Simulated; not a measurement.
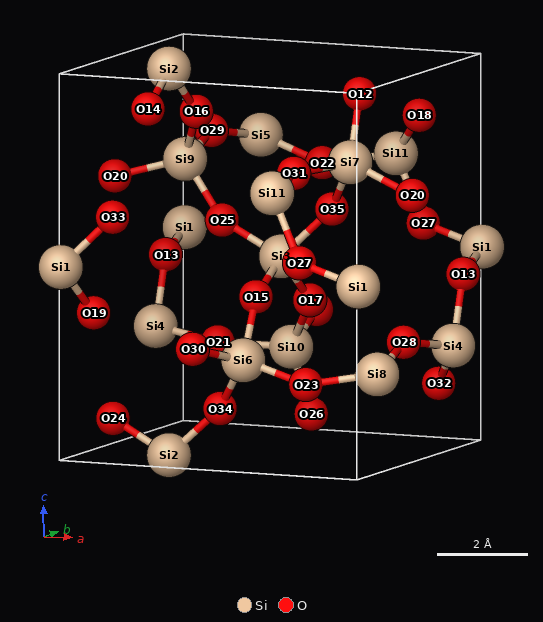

The structure as given in the input (ball-and-stick view of the cell of the calculation, seen slightly off an axis; atoms are numbered from 1 in the order of the input). An atom can appear more than once, as a periodic image. Near neighbours in the periodic cell (some may lie outside the picture): Si has 4 O at 1.56 to 1.69 Å; O has 1 Si at 1.56 Å; O has 2 Si at 1.62 to 1.69 Å.

**Run report: Si$_{11}$O$_{24}$ (charge −3), single-point calculation (part 1 of 2)**

Si$_{11}$O$_{24}$ (defect cell, 35 atoms in the cell, total charge −3), computed with DFT, PBE, plane waves, PAW, spin-polarised.

The structure derives from a Materials Project entry. Figures and captions count atoms from 1; the log counts them from 0 in places.

### Input file
```yaml
crystal:
  lattice:
    - [2.5100214627, 4.3474847016, -5.5094746217]
    - [2.5100214627, 4.3474847016, 5.5094746217]
    - [7.5300643882, -4.3474847015, 0.0]
  atoms:
    - { symbol: Si, position: [0.0036015911, 0.0036015911, 0.5] }
    - { symbol: Si, position: [0.2603894454, 0.2603894454, 0.0] }
    - { symbol: Si, position: [0.5264773028, 0.5264773028, 0.5] }
    - { symbol: Si, position: [0.0318578552, 0.7023921491, 0.2768034299] }
    - { symbol: Si, position: [0.281574985, 0.9519854349, 0.7585060631] }
    - { symbol: Si, position: [0.5351834909, 0.2003224038, 0.2652318225] }
    - { symbol: Si, position: [0.7909932385, 0.4505595435, 0.7646738534] }
    - { symbol: Si, position: [0.9519854349, 0.281574985, 0.2414939369] }
    - { symbol: Si, position: [0.2003224038, 0.5351834909, 0.7347681775] }
    - { symbol: Si, position: [0.4505595435, 0.7909932385, 0.2353261466] }
    - { symbol: Si, position: [0.7023921491, 0.0318578552, 0.7231965701] }
    - { symbol: O, position: [0.7944797345, 0.5162008955, 0.9355382189], spin: 0.25 }
    - { symbol: O, position: [0.0255842466, 0.7963913936, 0.451645937] }
    - { symbol: O, position: [0.2697268882, 0.0681090782, 0.9156637524] }
    - { symbol: O, position: [0.5239581786, 0.3293683017, 0.4157186616] }
    - { symbol: O, position: [0.2850974115, 0.4216603197, 0.8738633335] }
    - { symbol: O, position: [0.5573090338, 0.6844053232, 0.3726885822] }
    - { symbol: O, position: [0.821450174, 0.9332902307, 0.8380587658], spin: 0.25 }
    - { symbol: O, position: [0.0491126446, 0.1588141316, 0.3679992328] }
    - { symbol: O, position: [1.0000717349, 0.4480712857, 0.6899273921] }
    - { symbol: O, position: [0.2472434367, 0.6853021428, 0.2483123214] }
    - { symbol: O, position: [0.4866726191, 0.954351288, 0.6963512255] }
    - { symbol: O, position: [0.7444406163, 0.2018140215, 0.2129945376] }
    - { symbol: O, position: [0.0681090782, 0.2697268882, 0.0843362476] }
    - { symbol: O, position: [0.3293683017, 0.5239581786, 0.5842813384] }
    - { symbol: O, position: [0.5162008955, 0.7944797345, 0.0644617811], spin: 0.25 }
    - { symbol: O, position: [0.7963913936, 0.0255842466, 0.548354063] }
    - { symbol: O, position: [0.954351288, 0.4866726191, 0.3036487745] }
    - { symbol: O, position: [0.2018140215, 0.7444406163, 0.7870054624] }
    - { symbol: O, position: [0.4480712857, 1.0000717349, 0.3100726079] }
    - { symbol: O, position: [0.6853021428, 0.2472434367, 0.7516876786] }
    - { symbol: O, position: [0.9332902307, 0.821450174, 0.1619412342], spin: 0.25 }
    - { symbol: O, position: [0.1588141316, 0.0491126446, 0.6320007672] }
    - { symbol: O, position: [0.4216603197, 0.2850974115, 0.1261366665] }
    - { symbol: O, position: [0.6844053232, 0.5573090338, 0.6273114178] }
  host:
    lattice:
      - [5.0200429255, 0.0, 0.0]
      - [-2.5100214628, 4.3474847015, 0.0]
      - [0.0, 0.0, 5.5094746217]
    atoms:
      - { symbol: Si, position: [0.5234748573, 0.5234748573, 0.0] }
      - { symbol: Si, position: [0.0, 0.4765251427, 0.6666666667] }
      - { symbol: Si, position: [0.4765251427, 0.0, 0.3333333333] }
      - { symbol: O, position: [0.2557642082, 0.4144596219, 0.7945742551] }
      - { symbol: O, position: [0.5855403781, 0.8413045863, 0.1279075884] }
      - { symbol: O, position: [0.1586954137, 0.7442357918, 0.4612409217] }
      - { symbol: O, position: [0.4144596219, 0.2557642082, 0.2054257449] }
      - { symbol: O, position: [0.7442357918, 0.1586954137, 0.5387590783] }
      - { symbol: O, position: [0.8413045863, 0.5855403781, 0.8720924116] }
total_charge: -3
basis:
  ecutwfc: 420
  xc_grid: 2
kpoints:
  mp_grid: { grid: [2, 2, 2], shift: [0.5, 0.5, 0.5] }
hamiltonian:
  xc: pbe
scf:
  occupations: { method: gaussian, width: 0.01 }
  n_extra_bands: 16
output:
  forces: true
  eigenvalues: true
magnetization:
  spin_polarized: true
```

Hardware: 4 threads of Intel Xeon @ 2.50GHz (Skylake/Cascade Lake), 189 GiB of memory available, shared host.

Command:
```bash
dft run input.yaml --threads 4 --pin off --max-ram 10240MiB --backend cpu --events-out ev --progress --plain --runs-dir out
```

### Log
```
Warning: the band count 112 (scf.n_extra_bands) hosts the net moment |M| = 1.0000 μB (N_el = 191) but caps the reachable moment at 2·n_bands − N_el = 33.0000 μB, below the 131 bands that the automatic rule leaves for it — a moment growing past the seed, or the majority channel's smearing tail, pins there with fewer empty majority states than that count leaves; raise or omit scf.n_extra_bands unless the cap is intended
scf.n_extra_bands = 16 over 96 filled bands (N_el = 191.0): the run solves 112 bands
Engine: dft, x86_64-unknown-linux-gnu
Pseudopotentials: kind: paw
Pseudopotential: Si, paw, valence charge 4, recommended cutoff 420 eV (normal), Si.paw
Pseudopotential: O, paw, valence charge 6, recommended cutoff 420 eV (normal), O.paw
Functional definition: PBE
  parameter kappa = 0.804
  parameter beta = 0.06672455060314922
  exchange = pbe_x(kappa = kappa, mu = beta*pi^2/3)
  correlation = pbe_c(beta = beta)
Crystal: 35 atoms, lattice volume = 480.967 Å³
Basis set: ecut = 420 eV, 9411 PW (Γ), exchange–correlation on 100×100×120 points (8 copies of the dense FFT grid, shifted against one another)
Bands: 112, of which v1, the nominal top of the filled ones, is band 96 counted from 1 (95 counted from 0)
Symmetry: 2 space group operations
Space group: C2 (ITA 5), of the structure as read, at distance tolerance 7.8e-5 Å
Magnetic group: BNS 5.13 (UNI 20), of the structure as read, at distance tolerance 7.8e-5 Å
k-points: 3 of 8 (time reversal used)
Non-local potential: Si, projectors of the file, l = 0: 2, l = 1: 2, l = 2: 2
Non-local potential: O, projectors of the file, l = 0: 2, l = 1: 2, l = 2: 1
PAW form: soft (Blöchl's): semilocal exchange-correlation on the pseudo side does not see the compensation charge
PAW one-centre angular grid: Si, 110 points (default); XC on 64 Gauss nodes
PAW one-centre angular grid: O, 110 points (default); XC on 64 Gauss nodes
Initial density: superposition of atomic densities (chi_scale 0.1, normalization cell, long waves kept (reshape's long-wave potential 0.19 eV rms))
Starting moments: Σ|m| = 1 μB on 4 of 35 sites
Initial wavefunctions: pseudopotential atomic-orbital guess
Functional: x = pbe(κ = 0.804, μ = 0.2195149727645171), c = pbe(β = 0.06672455060314922)
SCF iter   1: F=—  HF=-20638.935821 eV  |F-HF|=—  |Δ(HF+E_count)|=         —  Δρ=4.72e-2 (↑4.69e-2 ↓4.72e-2)  dr2=4.10e1  dr2_m=9.65e-2  M=1.000 μB ∫|m|=1.050 μB  β_m=0.30  ethr=3.10e-3  ⟨swp⟩=7.0  Hψ=2983  notcnv=0  defer=27
preconditioner: auto → Resta (q_TF=auto, 2.339 Å⁻¹)  ε∞=3.2  [insulator: Δε(μ)=0.024 eV  Ē_g=15.723 eV  σ=0.010 eV  W_gap=0.91  n_scr=108 (ndim 8)  ℏωp=23.4 eV  f_vac=0.040  D(μ)=13.68/eV (n_scr^D=90)  ε∞_Penn≈3.2]
spin=Collinear: Resta preconditioning applied to the charge; magnetization (m = ρ↑ − ρ↓) channel mixes plain (no charge-response kernel on spin).
SCF iter   2: F=—  HF=-20630.297574 eV  |F-HF|=—  |Δ(HF+E_count)|=    8.64e0  Δρ=2.54e-2 (↑2.44e-2 ↓2.54e-2)  dr2=1.06e1  dr2_m=6.88e-2  M=1.000 μB ∫|m|=1.055 μB  β_m=0.30  ethr=3.10e-3  ⟨swp⟩=3.0  Hψ=1359  notcnv=0  defer=70
spin-set hold released at iteration 2 (site moments show no strong build): the magnetisation degrees of freedom join the quasi-Newton model from the next iteration; the mixer history was kept
SCF iter   3: F=—  HF=-20628.565907 eV  |F-HF|=—  |Δ(HF+E_count)|=    1.73e0  Δρ=1.91e-2 (↑1.42e-2 ↓1.91e-2)  dr2=3.06e0  dr2_m=1.52e-1  M=1.000 μB ∫|m|=1.088 μB  β_m=0.30  ethr=3.10e-3  ⟨swp⟩=3.0  Hψ=1194  notcnv=0  defer=70
SCF iter   4: F=—  HF=-20628.487480 eV  |F-HF|=—  |Δ(HF+E_count)|=   7.84e-2  Δρ=1.50e-2 (↑1.02e-2 ↓1.50e-2)  dr2=1.83e0  dr2_m=1.24e-1  M=1.000 μB ∫|m|=1.074 μB  β_m=0.33  ethr=1.60e-3  ⟨swp⟩=2.0  Hψ=823  notcnv=0  defer=70
SCF iter   5: F=—  HF=-20628.439405 eV  |F-HF|=—  |Δ(HF+E_count)|=   4.81e-2  Δρ=8.03e-3 (↑4.50e-3 ↓8.03e-3)  dr2=4.89e-1  dr2_m=5.10e-2  M=1.000 μB ∫|m|=1.066 μB  β_m=0.47  ethr=9.57e-4  ⟨swp⟩=2.0  Hψ=629  notcnv=0  defer=70
SCF iter   6: F=—  HF=-20628.452261 eV  |F-HF|=—  |Δ(HF+E_count)|=   1.29e-2  Δρ=3.02e-3 (↑1.11e-3 ↓3.02e-3)  dr2=6.88e-2  dr2_m=9.75e-3  M=1.000 μB ∫|m|=1.066 μB  β_m=0.70  ethr=2.56e-4  ⟨swp⟩=2.7  Hψ=803  notcnv=0  defer=72
SCF iter   7: F=—  HF=-20628.461806 eV  |F-HF|=—  |Δ(HF+E_count)|=   9.55e-3  Δρ=9.39e-4 (↑4.21e-4 ↓9.39e-4)  dr2=8.48e-3  dr2_m=6.00e-4  M=1.000 μB ∫|m|=1.069 μB  β_m=0.68  ethr=3.60e-5  ⟨swp⟩=3.0  Hψ=906  notcnv=0  defer=72
SCF iter   8: F=—  HF=-20628.461954 eV  |F-HF|=—  |Δ(HF+E_count)|=   1.48e-4  Δρ=3.94e-4 (↑1.78e-4 ↓3.94e-4)  dr2=1.65e-3  dr2_m=9.23e-5  M=1.000 μB ∫|m|=1.070 μB  β_m=0.65  ethr=4.44e-6  ⟨swp⟩=2.5  Hψ=1061  notcnv=0  defer=72
SCF iter   9: F=—  HF=-20628.461999 eV  |F-HF|=—  |Δ(HF+E_count)|=   4.50e-5  Δρ=2.38e-4 (↑4.05e-5 ↓2.38e-4)  dr2=3.74e-4  dr2_m=5.96e-5  M=1.000 μB ∫|m|=1.069 μB  β_m=0.80  ethr=8.66e-7  ⟨swp⟩=2.0  Hψ=684  notcnv=0  defer=72
SCF iter  10: F=—  HF=-20628.462011 eV  |F-HF|=—  |Δ(HF+E_count)|=   1.21e-5  Δρ=5.20e-5 (↑3.89e-5 ↓5.20e-5)  dr2=3.13e-5  dr2_m=9.49e-7  M=1.000 μB ∫|m|=1.069 μB  β_m=0.68  ethr=1.96e-7  ⟨swp⟩=2.0  Hψ=651  notcnv=0  defer=72
SCF iter  11: F=—  HF=-20628.461016 eV  |F-HF|=—  |Δ(HF+E_count)|=   9.95e-4  Δρ=8.19e-5 (↑1.15e-5 ↓8.19e-5)  dr2=4.35e-5  dr2_m=7.25e-6  M=1.000 μB ∫|m|=1.069 μB  β_m=0.68  ethr=1.64e-8  ⟨swp⟩=2.0  Hψ=1113  notcnv=0  defer=72
SCF iter  12: F=—  HF=-20628.461015 eV  |F-HF|=—  |Δ(HF+E_count)|=   7.62e-7  Δρ=3.92e-5 (↑4.01e-6 ↓3.92e-5)  dr2=9.97e-6  dr2_m=1.66e-6  M=1.000 μB ∫|m|=1.069 μB  β_m=0.66  ethr=1.64e-8  ⟨swp⟩=1.5  Hψ=605  notcnv=0  defer=72
SCF iter  13: F=—  HF=-20628.461015 eV  |F-HF|=—  |Δ(HF+E_count)|=   2.91e-7  Δρ=1.18e-5 (↑2.42e-6 ↓1.18e-5)  dr2=9.97e-7  dr2_m=1.45e-7  M=1.000 μB ∫|m|=1.069 μB  β_m=0.71  ethr=5.22e-9  ⟨swp⟩=1.0  Hψ=600  notcnv=0  defer=72
SCF iter  14: F=—  HF=-20628.461015 eV  |F-HF|=—  |Δ(HF+E_count)|=   3.14e-8  Δρ=2.55e-6 (↑7.43e-7 ↓2.55e-6)  dr2=4.45e-8  dr2_m=6.18e-9  M=1.000 μB ∫|m|=1.069 μB  β_m=0.76  ethr=5.24e-11  ⟨swp⟩=16.7  Hψ=4009  notcnv=0
SCF iter  15: F=-20628.461015 eV  HF=-20628.461015 eV  |F-HF|=2.23e-9  |Δ(HF+E_count)|=   2.07e-9  Δρ=6.64e-7 (↑4.55e-7 ↓6.64e-7)  dr2=3.96e-9  dr2_m=3.64e-10  M=1.000 μB ∫|m|=1.069 μB  ethr=2.33e-11  ⟨swp⟩=3.0  Hψ=1698  notcnv=0
SCF 1 converged in 15 iterations: F = -20628.461015 eV  dr2 = 3.96e-9
  greatest PAW one-centre occupation: 0.876 electrons in one spin orbital (limit 2), on the O atom at site 31 (counted from 0), in its partial waves of l = 0
```

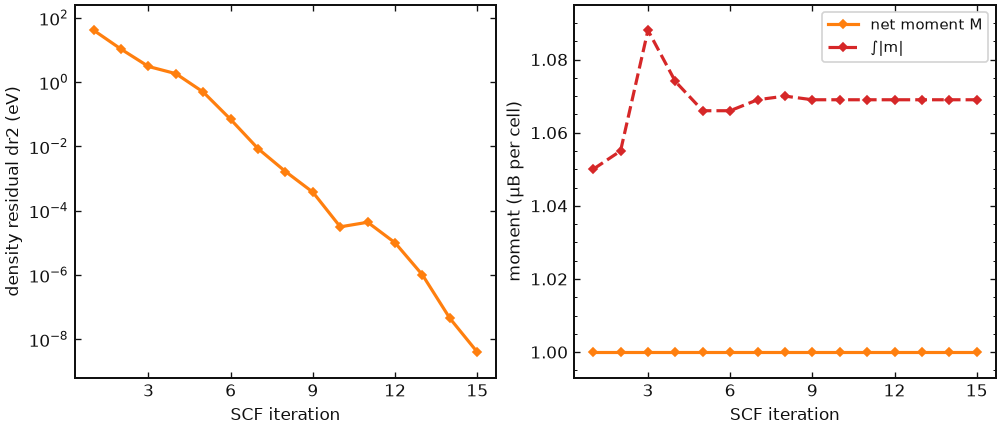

Convergence of the self-consistent field: density residual dr2 and magnetic moment against the SCF iteration. The residual falls almost steadily, with no more than small rises. The net moment stays at 1.0 μB per cell.

```
SCF converged after 15 iterations
Magnetization: 1.0000 μB (96.0000 up, 95.0000 down)
Absolute magnetization: 1.0703 μB (∫|ρ↑−ρ↓|, with the PAW one-centre terms)
Spin contamination: 0.0025 ħ² per cell (⟨S²⟩ above its minimum at these occupations)
```

Cost: the run behind this (35 atoms in its input) took 28 s of wall time on 4 threads of Intel Xeon at 2.5 GHz (Skylake/Cascade Lake). The machine was shared, and the program was a development build.
